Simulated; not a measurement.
# How much light does one layer of MoSe₂ absorb?

A sheet of MoSe₂, a = 3.320 Å in the plane. Its cell was built from a single layer of MoS₂, with all S replaced by Se. The response was computed with PBE and spin–orbit coupling, from independent transitions between the bands, on a mesh of 18 × 18 × 1 k-points, with Gaussian lines of 0.08 eV full width, widened afterwards by a Gaussian of 0.20 eV. The curve is for a free sheet in a vacuum, with light falling on it at a right angle.

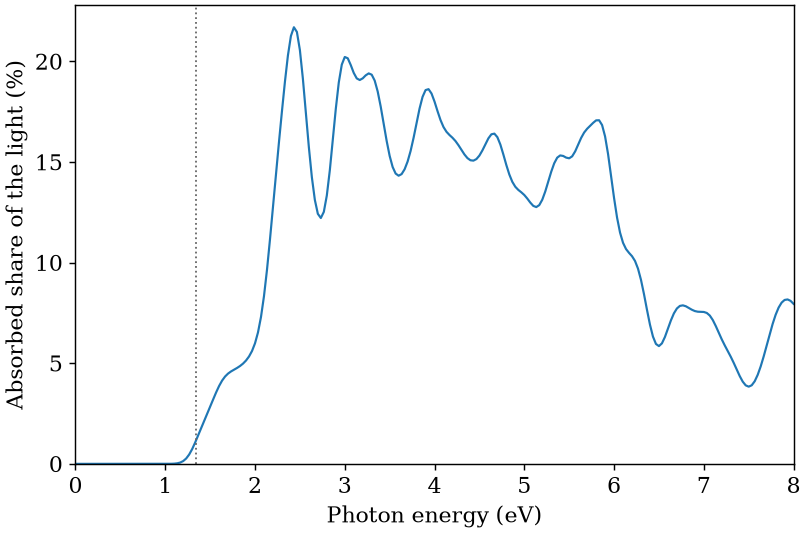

The dotted line marks the smallest vertical gap on the mesh, 1.34 eV. In the range drawn absorption is strongest at 2.4 eV, where the sheet takes up 21.7 % of the light. At 2 eV it absorbs 6.0 %.

The attraction between electron and hole, which binds excitons especially strongly in sheets, is left out. Local fields are left out too. PBE as a rule gives too small a gap, which the missing attraction, strong in sheets, offsets in part.

Cost of the run (SCF and optical response, PBE, spin-orbit, MoSe2, 3 atoms, k-mesh 9×9×1, cutoff 420 eV, dense mesh 18×18×1): 3.8 min of wall time on 4 threads of Arm Neoverse V2, shared host.
